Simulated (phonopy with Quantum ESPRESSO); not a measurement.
# How the atoms of SnO vibrate

Romarchite (SnO), tetragonal, space group P4/nmm (No. 129). Drawn is one of the zone-centre modes. The arrows give direction and relative size of each atom's displacement. Modes computed with LDA in Quantum ESPRESSO and phonopy from the forces in 1 × 1 × 1 supercells with displaced atoms (8 × 8 × 6 k-points for the unit cell).

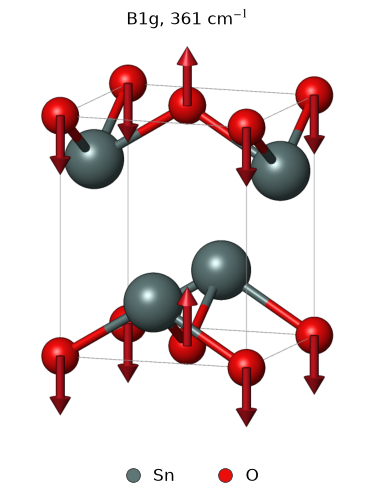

The B1g mode at 361 cm⁻¹: the Sn atoms stay at rest and the O atoms move.

Measured cost: 2 min on 4 threads of Arm Neoverse V2, shared host (Quantum ESPRESSO, forces on displaced supercells, LDA, SnO, 4 atoms, k-mesh 8×8×6, supercell 1×1×1).

[This study's Quantum ESPRESSO runs used version 7.5.]
